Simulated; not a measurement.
# AlSiH (triplet): wave-function methods side by side at distance Al2–H3 = 1.416 Å, 6-31G

Aim: climb from Hartree-Fock through coupled cluster and multireference methods for AlSiH (triplet) at one geometry and basis, and see what each rung misses.

Method: 6-31G, core rule «outside noble gas», up to 10 orbitals frozen; program: unnamed code, Gaussian basis.

To be run: UHF; CCSD(T) on ROHF; CCSD(T) on UHF; BCCD(T) on ROHF; CISD; CCSDT(Q) on ROHF; CCSDT(Q) on UHF; CISDTQ; CCSDTQ on ROHF; CCSDTQ on UHF; CASSCF and MRCISD+Q, 4 electrons in 4 orbitals; CASSCF and NEVPT2, 4 electrons in 4 orbitals; CASSCF and MRCISD+Q, 8 electrons in 9 orbitals; CASSCF and NEVPT2, 8 electrons in 9 orbitals; Full CI.

22 further runs of the same task are left out: 3 for a mislabelled method, 1 for a known fault of the program, 13 that didn't finish, 5 set aside as unsound or not needed.

### Step 1. The geometry

The geometry derives from a PBE0/def2-TZVP stationary point (not a proven minimum). One bond is set to the value named and the two fragments are kept rigid.

3 atoms, charge 0, spin multiplicity 3.

Atoms are counted from 1 here; the program's logs count them from 0.

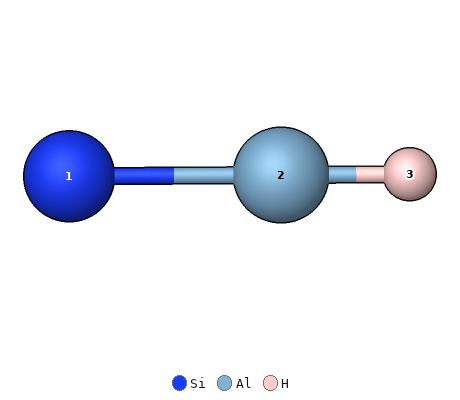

The structure; silicon blue, aluminium light blue, hydrogen pink; atoms are numbered from 1 in the order of the file.

Geometry (Å):

```xyz
3

Si    0.0000    0.0000    2.0276
Al    0.0000    0.0000   -0.3058
H     0.0000    0.0000   -1.7218
```

In the tables R marks a restricted open-shell determinant and U an unrestricted one; 'valence' is the active space of 8 electrons in 9 orbitals; 'pair' is the active space of 4 electrons in 4 orbitals; energies count from the table's Hartree-Fock row.

### Step 2. UHF

Contents of in.yaml:

```yaml
crystal:
  periodic: [false, false, false]
  atoms:
    - {symbol: Si, position_ang: [0.000000, 0.000000, 2.027645]}
    - {symbol: Al, position_ang: [0.000000, 0.000000, -0.305822]}
    - {symbol: H, position_ang: [0.000000, 0.000000, -1.721822]}
basis:
  gaussian: {orbitals: 6-31G}
magnetization: {spin_polarized: true, initial_magnetization: 2}
hamiltonian: {xc: hf}
output: {orbitals: {seedname: orbitals}}
```

Run with:

```bash
> dft run in.yaml --threads 1 --pin off --events-out ev --progress --plain --max-ram 2393MiB
```

The program printed:

```text
Functional definition: HF
  name "HF"
  cite "Fock, Z. Phys. 61, 126 (1930) doi:10.1007/BF01340294"
  parent pbe
  exchange = exact_x
  correlation = 0
310 factors; integrals over basis functions are off by at most 1.2e-4 eV
mean field evaluation 1: about -14456.3227 eV, gradient 5.5e0 eV
mean field evaluation 2: about -14456.3263 eV, gradient 5.5e0 eV
mean field evaluation 4: about -14456.7313 eV, gradient 6.8e-1 eV
mean field evaluation 8: about -14456.7399 eV, gradient 5.2e-3 eV
mean field evaluation 16: about -14456.7091 eV, gradient 4.7e-1 eV
mean field evaluation 32: about -14456.7298 eV, gradient 3.0e-1 eV
mean field -14456.73992190 eV, -531.2753929996 hartree, gradient 2.1e-5 eV, S^2 2.007755; 0 other end points of the search recorded, 0 dependent functions left out
reference -14456.73992190 eV, -531.2753929996 hartree; 15, 13 occupied and 13, 15 virtual orbitals, 310 factors
Total energy: -14456.73992190 eV, -531.2753929996 hartree
```

It took 0.27 s on 1 thread of Arm Neoverse V1, shared host.

From the report: ⟨S²⟩ of the determinant 2.008 (pure triplet: 2.00).

### Step 3. CCSD(T) on ROHF

Edit in.yaml of step 2 so:

```diff
@@ -8,4 +8,3 @@
   gaussian: {orbitals: 6-31G}
-magnetization: {spin_polarized: true, initial_magnetization: 2}
-hamiltonian: {xc: hf}
-output: {orbitals: {seedname: orbitals}}
+magnetization: {spin_polarized: false, initial_magnetization: 2}
+correlation: {method: ccsd_t, electrons: outside_noble_gas}
```

Launched as before.

The program printed (excerpt; [...] marks lines left out):

```text
Functional definition: HF
  name "HF"
  cite "Fock, Z. Phys. 61, 126 (1930) doi:10.1007/BF01340294"
  parent pbe
[...]
310 factors; integrals over basis functions are off by at most 1.2e-4 eV
[...]
mean field -14456.69511661 eV, -531.2737464355 hartree, gradient 1.7e-6 eV, S^2 2.000000; 5 other end points of the search recorded, 0 dependent functions left out
[...]
determinant -14456.69511661 eV, -531.2737464355 hartree, with singles and doubles -14458.93003172 eV, -531.3558780510 hartree
determinant -14455.08434783 eV, -531.2145517747 hartree, with singles and doubles -14457.70821409 eV, -531.3109770813 hartree
determinant -14454.41850571 eV, -531.1900825282 hartree, with singles and doubles -14456.37163382 eV, -531.2618586622 hartree
determinant -14453.47412997 eV, -531.1553773598 hartree, with singles and doubles -14456.04698022 eV, -531.2499278626 hartree
10 core orbitals not correlated: weight in the atoms' cores, before any rotation towards them, 1.000 or more for the frozen orbitals, at most 0.000 for the correlated occupied ones
reference -14456.69511661 eV, -531.2737464355 hartree; 5, 3 occupied and 13, 15 virtual orbitals, 310 factors
second order -1.63474155 eV of doubles, -0.02734631 eV of singles
cycle   1  -2.23496432 eV  change   -4.9e-5 eV  update   6.9e-4
[...]
cycle   7  -2.23484419 eV  change   -2.3e-6 eV  update   2.9e-6
perturbative correction -0.06885686 eV, -0.0025304428 hartree
Total energy: -14458.99881766 eV, -531.3584058875 hartree
```

Wall time 0.78 s (1 thread of Arm Neoverse V1, shared host).

From the report: correlation -2.3037 eV; T1 0.033; largest double amplitude 0.09.

### Step 4. CCSD(T) on UHF

Edit in.yaml of step 3 so:

```diff
@@ -8,3 +8,3 @@
   gaussian: {orbitals: 6-31G}
-magnetization: {spin_polarized: false, initial_magnetization: 2}
+magnetization: {spin_polarized: true, initial_magnetization: 2}
 correlation: {method: ccsd_t, electrons: outside_noble_gas}
```

Same command.

The program printed (excerpt; [...] marks lines left out):

```text
Functional definition: HF
  name "HF"
  cite "Fock, Z. Phys. 61, 126 (1930) doi:10.1007/BF01340294"
  parent pbe
[...]
310 factors; integrals over basis functions are off by at most 1.2e-4 eV
[...]
mean field -14456.73992190 eV, -531.2753929996 hartree, gradient 2.5e-6 eV, S^2 2.007755; 9 other end points of the search recorded, 0 dependent functions left out
determinant -14456.73992190 eV, -531.2753929996 hartree, with singles and doubles -14458.93078829 eV, -531.3559058543 hartree
determinant -14455.60354786 eV, -531.2336320238 hartree, with singles and doubles -14457.69506386 eV, -531.3104938191 hartree
determinant -14454.48795649 eV, -531.1926347973 hartree, with singles and doubles -14456.37088509 eV, -531.2618311469 hartree
determinant -14453.72775991 eV, -531.1646980883 hartree, with singles and doubles -14455.56603802 eV, -531.2322535628 hartree
determinant -14453.51913645 eV, -531.1570313174 hartree, with singles and doubles -14456.04942296 eV, -531.2500176315 hartree
determinant -14453.44465253 eV, -531.1542940837 hartree, with singles and doubles -14455.64360628 eV, -531.2351041436 hartree
10 core orbitals not correlated: weight in the atoms' cores, before any rotation towards them, 1.000 or more for the frozen orbitals, at most 0.000 for the correlated occupied ones
reference -14456.73992190 eV, -531.2753929996 hartree; 5, 3 occupied and 13, 15 virtual orbitals, 310 factors
second order -1.62062861 eV of doubles, -0.00000000 eV of singles
cycle   1  -2.19086492 eV  change    1.5e-6 eV  update   7.1e-4
[...]
cycle   7  -2.19071887 eV  change   -6.3e-7 eV  update   4.5e-6
perturbative correction -0.06833751 eV, -0.0025113572 hartree
Total energy: -14458.99897828 eV, -531.3584117902 hartree
```

Wall time 1.2 s (1 thread of Arm Neoverse V1, shared host).

From the report: ⟨S²⟩ of the determinant 2.008 (pure triplet: 2.00); correlation -2.2591 eV; T1 0.031; largest double amplitude 0.09.

### Step 5. BCCD(T) on ROHF

Edit in.yaml of step 4 so:

```diff
@@ -8,3 +8,3 @@
   gaussian: {orbitals: 6-31G}
-magnetization: {spin_polarized: true, initial_magnetization: 2}
-correlation: {method: ccsd_t, electrons: outside_noble_gas}
+magnetization: {spin_polarized: false, initial_magnetization: 2}
+correlation: {method: bccd_t, electrons: outside_noble_gas}
```

The command is unchanged.

The program printed (excerpt; [...] marks lines left out):

```text
Functional definition: HF
  name "HF"
  cite "Fock, Z. Phys. 61, 126 (1930) doi:10.1007/BF01340294"
  parent pbe
[...]
310 factors; integrals over basis functions are off by at most 1.2e-4 eV
[...]
mean field -14456.69511661 eV, -531.2737464355 hartree, gradient 1.7e-6 eV, S^2 2.000000; 5 other end points of the search recorded, 0 dependent functions left out
[...]
determinant -14456.69511661 eV, -531.2737464355 hartree, with singles and doubles -14458.93003172 eV, -531.3558780510 hartree
determinant -14455.08434783 eV, -531.2145517747 hartree, with singles and doubles -14457.70821409 eV, -531.3109770813 hartree
determinant -14454.41850571 eV, -531.1900825282 hartree, with singles and doubles -14456.37163382 eV, -531.2618586622 hartree
determinant -14453.47412997 eV, -531.1553773598 hartree, with singles and doubles -14456.04698022 eV, -531.2499278626 hartree
10 core orbitals not correlated: weight in the atoms' cores, before any rotation towards them, 1.000 or more for the frozen orbitals, at most 0.000 for the correlated occupied ones
reference -14456.69511661 eV, -531.2737464355 hartree; 5, 3 occupied and 13, 15 virtual orbitals, 310 factors
second order -1.63474155 eV of doubles, -0.02734631 eV of singles
cycle   1  -2.23005095 eV  change    4.9e-3 eV  update   1.9e-2
[...]
cycle   9  -2.22386525 eV  change   -1.9e-6 eV  update   8.0e-6
perturbative correction -0.07540414 eV, -0.0027710511 hartree
Total energy: -14458.99438600 eV, -531.3582430270 hartree
```

It took 0.99 s on 1 thread of Arm Neoverse V1, shared host.

From the report: correlation -2.2993 eV; largest double amplitude 0.09.

### Step 6. CISD

Edit in.yaml of step 5 so:

```diff
@@ -9,2 +9,2 @@
 magnetization: {spin_polarized: false, initial_magnetization: 2}
-correlation: {method: bccd_t, electrons: outside_noble_gas}
+correlation: {active_space: {ras: {orbitals: [3, 2, 13], electrons: 8, max_holes: 2, max_particles: 2}, fixed_orbitals: true}}
```

Launched as before.

The program printed:

```text
Functional definition: HF
  name "HF"
  cite "Fock, Z. Phys. 61, 126 (1930) doi:10.1007/BF01340294"
  parent pbe
  exchange = exact_x
  correlation = 0
310 factors; integrals over basis functions are off by at most 1.2e-4 eV
mean field evaluation 1: about -14456.3637 eV, gradient 6.8e0 eV
mean field evaluation 2: about -14456.3669 eV, gradient 6.8e0 eV
mean field evaluation 4: about -14456.6884 eV, gradient 9.9e-1 eV
mean field evaluation 8: about -14456.6951 eV, gradient 4.2e-4 eV
mean field evaluation 16: about -14456.4699 eV, gradient 1.7e0 eV
mean field -14456.69511661 eV, -531.2737464355 hartree, gradient 1.7e-6 eV, S^2 2.000000; 2 other end points of the search recorded, 0 dependent functions left out
reference -14456.69511661 eV, -531.2737464355 hartree; 15, 13 occupied and 13, 15 virtual orbitals, 310 factors
state -14458.83362526 eV, -531.3523351790 hartree
Total energy: -14458.83362526 eV, -531.3523351790 hartree
```

Wall time 0.69 s (1 thread of Arm Neoverse V1, shared host).

From the report: 3,908 determinants.

### Step 7. CCSDT(Q) on ROHF

Edit in.yaml of step 6 so:

```diff
@@ -9,2 +9,2 @@
 magnetization: {spin_polarized: false, initial_magnetization: 2}
-correlation: {active_space: {ras: {orbitals: [3, 2, 13], electrons: 8, max_holes: 2, max_particles: 2}, fixed_orbitals: true}}
+correlation: {method: ccsdt_q, electrons: outside_noble_gas}
```

The command is unchanged.

The program printed (excerpt; [...] marks lines left out):

```text
Functional definition: HF
  name "HF"
  cite "Fock, Z. Phys. 61, 126 (1930) doi:10.1007/BF01340294"
  parent pbe
[...]
540 factors; integrals over basis functions are off by at most 2.2e-7 eV
[...]
mean field -14456.69522839 eV, -531.2737505433 hartree, gradient 1.9e-6 eV, S^2 2.000000; 5 other end points of the search recorded, 0 dependent functions left out
[...]
determinant -14456.69522839 eV, -531.2737505433 hartree, with singles and doubles -14458.93014514 eV, -531.3558822189 hartree
determinant -14455.08446085 eV, -531.2145559279 hartree, with singles and doubles -14457.70832205 eV, -531.3109810487 hartree
determinant -14454.41861329 eV, -531.1900864815 hartree, with singles and doubles -14456.37174383 eV, -531.2618627049 hartree
determinant -14453.47421001 eV, -531.1553803011 hartree, with singles and doubles -14456.04707192 eV, -531.2499312325 hartree
10 core orbitals not correlated: weight in the atoms' cores, before any rotation towards them, 1.000 or more for the frozen orbitals, at most 0.000 for the correlated occupied ones
reference -14456.69522839 eV, -531.2737505433 hartree; 5, 3 occupied and 13, 15 virtual orbitals, 540 factors
second order -1.63476186 eV of doubles, -0.02734572 eV of singles
cycle   1  -2.02372595 eV  change   -3.6e-1 eV  update   8.1e-2
[...]
cycle  14  -2.33087544 eV  change   -9.7e-7 eV  update   9.9e-7
perturbative correction -0.00511540 eV, -0.0001879876 hartree
Total energy: -14459.03121923 eV, -531.3595966232 hartree
```

Run time: 2.9 s. Hardware: 1 thread of Arm Neoverse V1, shared host.

From the report: correlation -2.3360 eV; T1 0.031; largest double amplitude 0.10.

### Step 8. CCSDT(Q) on UHF

Edit in.yaml of step 7 so:

```diff
@@ -8,3 +8,3 @@
   gaussian: {orbitals: 6-31G}
-magnetization: {spin_polarized: false, initial_magnetization: 2}
+magnetization: {spin_polarized: true, initial_magnetization: 2}
 correlation: {method: ccsdt_q, electrons: outside_noble_gas}
```

Same command.

The program printed (excerpt; [...] marks lines left out):

```text
Functional definition: HF
  name "HF"
  cite "Fock, Z. Phys. 61, 126 (1930) doi:10.1007/BF01340294"
  parent pbe
[...]
540 factors; integrals over basis functions are off by at most 2.2e-7 eV
[...]
mean field -14456.74003313 eV, -531.2753970871 hartree, gradient 2.6e-6 eV, S^2 2.007755; 9 other end points of the search recorded, 0 dependent functions left out
determinant -14456.74003313 eV, -531.2753970871 hartree, with singles and doubles -14458.93090145 eV, -531.3559100129 hartree
determinant -14455.60365376 eV, -531.2336359157 hartree, with singles and doubles -14457.69517285 eV, -531.3104978244 hartree
determinant -14454.48806477 eV, -531.1926387765 hartree, with singles and doubles -14456.37098003 eV, -531.2618346360 hartree
determinant -14453.72788304 eV, -531.1647026130 hartree, with singles and doubles -14455.56618770 eV, -531.2322590634 hartree
determinant -14453.51921634 eV, -531.1570342533 hartree, with singles and doubles -14456.04952083 eV, -531.2500212284 hartree
determinant -14453.44478080 eV, -531.1542987978 hartree, with singles and doubles -14455.64375082 eV, -531.2351094555 hartree
10 core orbitals not correlated: weight in the atoms' cores, before any rotation towards them, 1.000 or more for the frozen orbitals, at most 0.000 for the correlated occupied ones
reference -14456.74003313 eV, -531.2753970871 hartree; 5, 3 occupied and 13, 15 virtual orbitals, 540 factors
second order -1.62064915 eV of doubles, -0.00000000 eV of singles
cycle   1  -1.97763634 eV  change   -3.6e-1 eV  update   8.2e-2
[...]
cycle  16  -2.28611216 eV  change    9.9e-7 eV  update   6.3e-7
perturbative correction -0.00573966 eV, -0.0002109288 hartree
Total energy: -14459.03188495 eV, -531.3596210882 hartree
```

Wall time 3.2 s (1 thread of Arm Neoverse V1, shared host).

From the report: ⟨S²⟩ of the determinant 2.008 (pure triplet: 2.00); correlation -2.2919 eV; T1 0.029; largest double amplitude 0.10.

### Step 9. CISDTQ

Edit in.yaml of step 8 so:

```diff
@@ -8,3 +8,3 @@
   gaussian: {orbitals: 6-31G}
-magnetization: {spin_polarized: true, initial_magnetization: 2}
-correlation: {method: ccsdt_q, electrons: outside_noble_gas}
+magnetization: {spin_polarized: false, initial_magnetization: 2}
+correlation: {active_space: {ras: {orbitals: [3, 2, 13], electrons: 8, max_holes: 4, max_particles: 4}, fixed_orbitals: true}}
```

Launched as before.

The program printed:

```text
Functional definition: HF
  name "HF"
  cite "Fock, Z. Phys. 61, 126 (1930) doi:10.1007/BF01340294"
  parent pbe
  exchange = exact_x
  correlation = 0
310 factors; integrals over basis functions are off by at most 1.2e-4 eV
mean field evaluation 1: about -14456.3637 eV, gradient 6.8e0 eV
mean field evaluation 2: about -14456.3669 eV, gradient 6.8e0 eV
mean field evaluation 4: about -14456.6884 eV, gradient 9.9e-1 eV
mean field evaluation 8: about -14456.6951 eV, gradient 4.2e-4 eV
mean field evaluation 16: about -14456.4699 eV, gradient 1.7e0 eV
mean field -14456.69511661 eV, -531.2737464355 hartree, gradient 1.7e-6 eV, S^2 2.000000; 2 other end points of the search recorded, 0 dependent functions left out
reference -14456.69511661 eV, -531.2737464355 hartree; 15, 13 occupied and 13, 15 virtual orbitals, 310 factors
state -14459.02732570 eV, -531.3594535387 hartree
Total energy: -14459.02732570 eV, -531.3594535387 hartree
```

It took 4.1 s on 1 thread of Arm Neoverse V1, shared host.

From the report: 276,300 determinants.

### Step 10. CCSDTQ on ROHF

Edit in.yaml of step 9 so:

```diff
@@ -9,2 +9,2 @@
 magnetization: {spin_polarized: false, initial_magnetization: 2}
-correlation: {active_space: {ras: {orbitals: [3, 2, 13], electrons: 8, max_holes: 4, max_particles: 4}, fixed_orbitals: true}}
+correlation: {method: ccsdtq, electrons: outside_noble_gas}
```

Same command.

The program printed (excerpt; [...] marks lines left out):

```text
Functional definition: HF
  name "HF"
  cite "Fock, Z. Phys. 61, 126 (1930) doi:10.1007/BF01340294"
  parent pbe
[...]
540 factors; integrals over basis functions are off by at most 2.2e-7 eV
[...]
mean field -14456.69522839 eV, -531.2737505433 hartree, gradient 1.9e-6 eV, S^2 2.000000; 5 other end points of the search recorded, 0 dependent functions left out
[...]
determinant -14456.69522839 eV, -531.2737505433 hartree, with singles and doubles -14458.93014514 eV, -531.3558822189 hartree
determinant -14455.08446085 eV, -531.2145559279 hartree, with singles and doubles -14457.70832205 eV, -531.3109810487 hartree
determinant -14454.41861329 eV, -531.1900864815 hartree, with singles and doubles -14456.37174383 eV, -531.2618627049 hartree
determinant -14453.47421001 eV, -531.1553803011 hartree, with singles and doubles -14456.04707192 eV, -531.2499312325 hartree
10 core orbitals not correlated: weight in the atoms' cores, before any rotation towards them, 1.000 or more for the frozen orbitals, at most 0.000 for the correlated occupied ones
reference -14456.69522839 eV, -531.2737505433 hartree; 5, 3 occupied and 13, 15 virtual orbitals, 540 factors
second order -1.63476186 eV of doubles, -0.02734572 eV of singles
cycle   1  -2.02372595 eV  change   -3.6e-1 eV  update   8.2e-2
[...]
cycle  18  -2.33704514 eV  change    2.6e-7 eV  update   4.4e-7
Total energy: -14459.03227353 eV, -531.3596353681 hartree
```

Wall time 21 s (1 thread of Arm Neoverse V1, shared host).

From the report: correlation -2.3370 eV; T1 0.030; largest double amplitude 0.10.

### Step 11. CCSDTQ on UHF

Edit in.yaml of step 10 so:

```diff
@@ -8,3 +8,3 @@
   gaussian: {orbitals: 6-31G}
-magnetization: {spin_polarized: false, initial_magnetization: 2}
+magnetization: {spin_polarized: true, initial_magnetization: 2}
 correlation: {method: ccsdtq, electrons: outside_noble_gas}
```

Launched as before.

The program printed (excerpt; [...] marks lines left out):

```text
Functional definition: HF
  name "HF"
  cite "Fock, Z. Phys. 61, 126 (1930) doi:10.1007/BF01340294"
  parent pbe
[...]
540 factors; integrals over basis functions are off by at most 2.2e-7 eV
[...]
mean field -14456.74003313 eV, -531.2753970871 hartree, gradient 2.6e-6 eV, S^2 2.007755; 9 other end points of the search recorded, 0 dependent functions left out
determinant -14456.74003313 eV, -531.2753970871 hartree, with singles and doubles -14458.93090145 eV, -531.3559100129 hartree
determinant -14455.60365376 eV, -531.2336359157 hartree, with singles and doubles -14457.69517285 eV, -531.3104978244 hartree
determinant -14454.48806477 eV, -531.1926387765 hartree, with singles and doubles -14456.37098003 eV, -531.2618346360 hartree
determinant -14453.72788304 eV, -531.1647026130 hartree, with singles and doubles -14455.56618770 eV, -531.2322590634 hartree
determinant -14453.51921634 eV, -531.1570342533 hartree, with singles and doubles -14456.04952083 eV, -531.2500212284 hartree
determinant -14453.44478080 eV, -531.1542987978 hartree, with singles and doubles -14455.64375082 eV, -531.2351094555 hartree
10 core orbitals not correlated: weight in the atoms' cores, before any rotation towards them, 1.000 or more for the frozen orbitals, at most 0.000 for the correlated occupied ones
reference -14456.74003313 eV, -531.2753970871 hartree; 5, 3 occupied and 13, 15 virtual orbitals, 540 factors
second order -1.62064915 eV of doubles, -0.00000000 eV of singles
cycle   1  -1.97763634 eV  change   -3.6e-1 eV  update   8.2e-2
[...]
cycle  18  -2.29229796 eV  change    4.4e-7 eV  update   5.7e-7
Total energy: -14459.03233109 eV, -531.3596374833 hartree
```

Run time: 21 s. Hardware: 1 thread of Arm Neoverse V1, shared host.

From the report: ⟨S²⟩ of the determinant 2.008 (pure triplet: 2.00); correlation -2.2923 eV; T1 0.028; largest double amplitude 0.10.

[end of part 1 of 2]
